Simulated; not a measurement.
# Which phonons couple to the electrons of TlBi₂

TlBi₂ (space group P6/mmm, No. 191); a = 5.627 Å and c = 3.345 Å. Computed with PBEsol: phonons by linear response on 3 × 3 × 4 wavevectors and couplings interpolated to a 12 × 12 × 16 mesh, at the computed lattice constants.

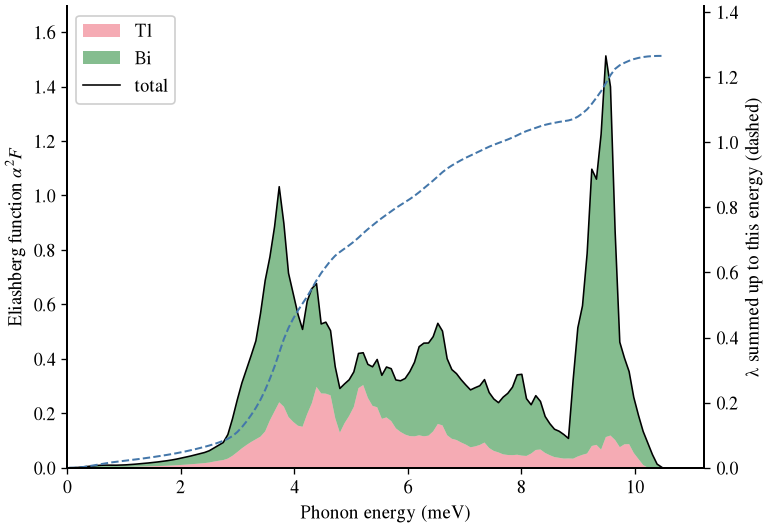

α²F counts the phonons at each energy, weighted by how strongly they scatter electrons at the Fermi level; λ is twice the integral of α²F(ω)/ω. The dashed line ends at λ = 1.26. Half of it comes from phonons under 4.6 meV, although α²F peaks at 9.5 meV: each phonon counts with one over its energy. Bi accounts for 71 % of λ. The logarithmic mean of the phonon energies, weighted by the coupling, is 4.7 meV. With μ* = 0.1 for the Coulomb repulsion the Allen–Dynes formula turns these numbers into a superconducting transition near 5.6 K, an estimate that depends strongly on λ and μ*. Halving the mesh of the coupling within this run changes λ by 11 %, so it is settled no better than that.

Spin–orbit coupling is left out; with Bi and Tl in the crystal it can change these values noticeably.

Run time: 71 s on 1 × NVIDIA GB200 (shared by up to 2 runs) with 16 threads of Arm Neoverse V2, shared host (DFPT phonons and electron-phonon coupling, PBEsol, TlBi2, 3 atoms, k-mesh 9×9×12, cutoff 420 eV, q-mesh 3×3×4, dense mesh 12×12×16).
